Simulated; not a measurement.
**CH5GaO: single-point calculation**

CH5GaO (GaH2(OMe)), computed with RKS r2SCAN/6-31G.

Some settings of this run were made unusual or wrong on purpose. The geometry comes from this level: B3LYP-D4/def2-TZVP.

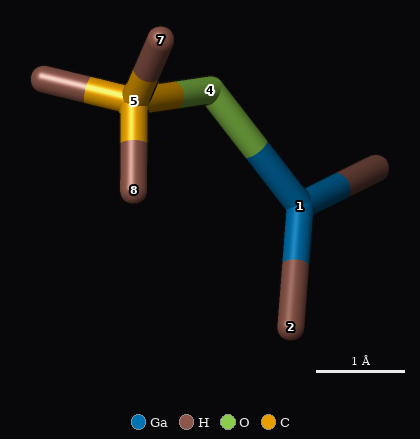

Fig. 1: The structure (stick view, seen at a tilt; atoms are numbered from 1 in the order of the input). Sticks mark near contacts. Bond lengths as drawn: C–H 1.09 to 1.10 Å, C–O 1.41 Å, Ga–H 1.56 to 1.57 Å and Ga–O 1.79 Å.

### Input
```yaml
crystal:
  periodic: [false, false, false]
  atoms:
    - {symbol: Ga, position_ang: [0.571527, 1.312616, 0.724059]}
    - {symbol: H, position_ang: [2.033178, 0.780779, 0.547497]}
    - {symbol: H, position_ang: [0.045172, 2.624622, 1.372523]}
    - {symbol: O, position_ang: [-0.728462, 0.258919, 0.083481]}
    - {symbol: C, position_ang: [-0.514390, -0.985655, -0.549640]}
    - {symbol: H, position_ang: [-0.940600, -0.965570, -1.557510]}
    - {symbol: H, position_ang: [-1.014592, -1.779395, 0.014120]}
    - {symbol: H, position_ang: [0.548177, -1.246316, -0.634531]}
basis:
  gaussian: {orbitals: 6-31G, final_grid: {core_spheres: 1, valence_spheres: 1, degree: 3}}
hamiltonian: {xc: {name: r2SCAN}}
scf: {omitted_lower_state_checks: [starts]}
```

Run as:
```bash
dft run in.yaml --threads 4 --pin off --events-out ev --progress --plain --max-ram 3916MiB
```

### What the program printed
```
Functional definition: r2SCAN
  name "r2SCAN"
  cite "Furness, Kaplan, Ning, Perdew & Sun, J. Phys. Chem. Lett. 11, 8208 (2020) doi:10.1021/acs.jpclett.0c02405"
  cite "Furness, Kaplan, Ning, Perdew & Sun, J. Phys. Chem. Lett. 11, 9248 (2020) doi:10.1021/acs.jpclett.0c03077"
  parent r2scan
  parameter k0 = 0.174
  parameter k1 = 0.065
  parameter a1 = 4.9479
  exchange = r2scan_x(k0 = k0, k1 = k1, a1 = a1)
  correlation = r2scan_c
these checks for a lower state are left out or cut short: starts
616 factors; integrals over basis functions are off by at most 5.6e-4 eV
mean field evaluation 1: about -55525.0279 eV, gradient 5.4e1 eV
mean field evaluation 2: about -55466.3725 eV, gradient 1.6e2 eV
mean field evaluation 4: about -55530.6951 eV, gradient 1.1e1 eV
mean field evaluation 8: about -55494.6366 eV, gradient 2.6e2 eV
mean field evaluation 16: about -55615.3907 eV, gradient 1.1e1 eV
a density is far from that of the atoms, so the factors are made again for it
707 factors; integrals over basis functions are off by at most 1.5e-4 eV
mean field evaluation 32: about -55230.7888 eV, gradient 1.8e2 eV
mean field -55667.96566753 eV, -2045.7600051794 hartree, gradient 2.5e-5 eV, S^2 0.000000; 0 other end points of the search recorded, 0 dependent functions left out
reference -55667.96572112 eV, -2045.7600071487 hartree; 25, 25 occupied and 32, 32 virtual orbitals, 707 factors
Total energy: -55667.96572112 eV, -2045.7600071487 hartree
Checks for a lower state left out: starts
```

### Outcome

| quantity | value |
| --- | --- |
| outcome | converged |
| total energy | −55667.9657 eV |
| SCF solution under orbital rotations | stable |
| hardware | 4 threads of Arm Neoverse V1, 23 GiB of memory available, shared host |
| wall time | 1.9 s (CPU time 5 s) |
| peak memory | 0.32 GiB |

### Diagnosis

This input holds a deliberate fault: grid. The run converged all the same; its numbers are those of the faulty input and shouldn't be used.
